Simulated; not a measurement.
# Structure of BeCl₂

BeCl₂ (space group Ibam, No. 72), with a = 5.635 Å, b = 10.486 Å and c = 5.197 Å. The picture shows the structure after relaxing cell and atoms with PBEsol.

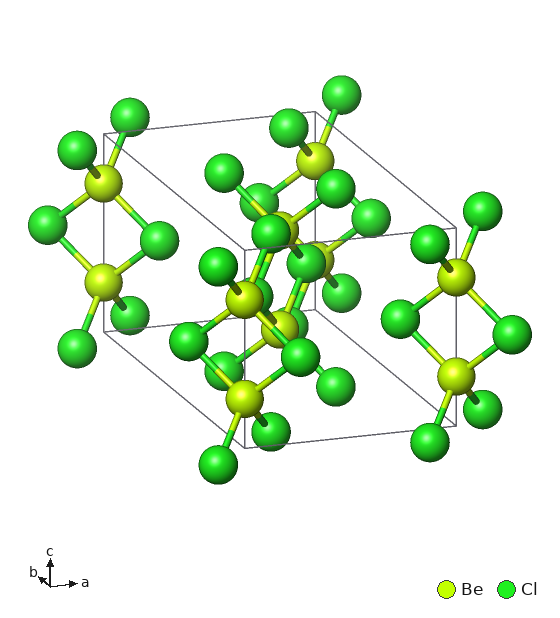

The frame is the conventional cell. Atoms beyond the cell are drawn where they complete the neighbours of those inside.

## Questions

1. By how many Cl atoms is Be surrounded, and in which shape?
2. And seen from Cl: to which atoms is it bound?
3. Which formula do these two numbers give?

## Answers

1. Four Cl, at the corners of a distorted tetrahedron, 2.02 Å away.
2. To two Be.
3. Each Be has 4 bonds to Cl and each Cl has 2 to Be, so there are 4/2 = 2 Cl for each Be: BeCl₂.

Whether BeCl₂ takes this structure at room conditions isn't tested here.

Run time: 100 s on 1 thread of Arm Neoverse N1, shared host (cell relaxation, PBEsol, BeCl2, 6 atoms, k-mesh 7×7×7, cutoff 420 eV).
